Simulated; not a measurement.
# CuAu: reflectivity from infrared to ultraviolet

CuAu, tetragonal, space group P4/mmm (No. 123), with a = 2.811 Å and c = 3.685 Å. The program computed the response with r²SCAN, from independent transitions between the bands, on a mesh of 12 × 12 × 10 k-points. The carriers enter as a Drude term with a damping of 0.03 eV, which is set by hand. The field points across the optic axis.

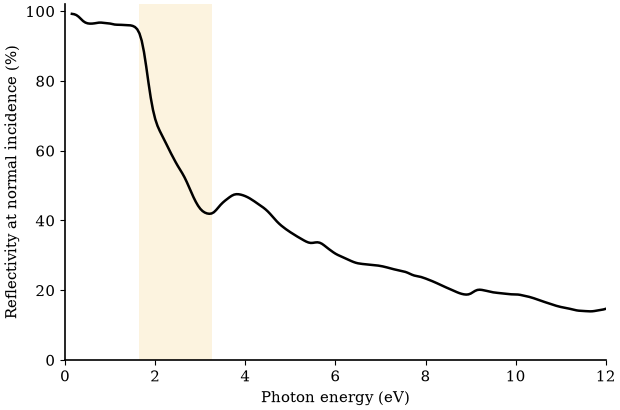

At 0.5 eV the metal reflects 96 % of the light. Within the visible range (shaded) the value runs between 42 and 94 %. Reflectivity falls under one half at 2.8 eV. The carriers alone would have a plasma energy of 8.3 eV; transitions between bands shape the curve as well. The steepest fall, near 1.9 eV, comes with transitions from the filled d bands. r²SCAN puts these too close to the Fermi level, so a measured curve falls at a higher energy.

Local fields are left out. Spin–orbit coupling, sizeable for Au, isn't included.

Run time: 40 s on 4 threads of Intel Xeon Platinum 8559C (Emerald Rapids), shared host (SCF and optical response, r2SCAN, CuAu, 2 atoms, k-mesh 10×10×8, cutoff 500 eV, dense mesh 12×12×10).
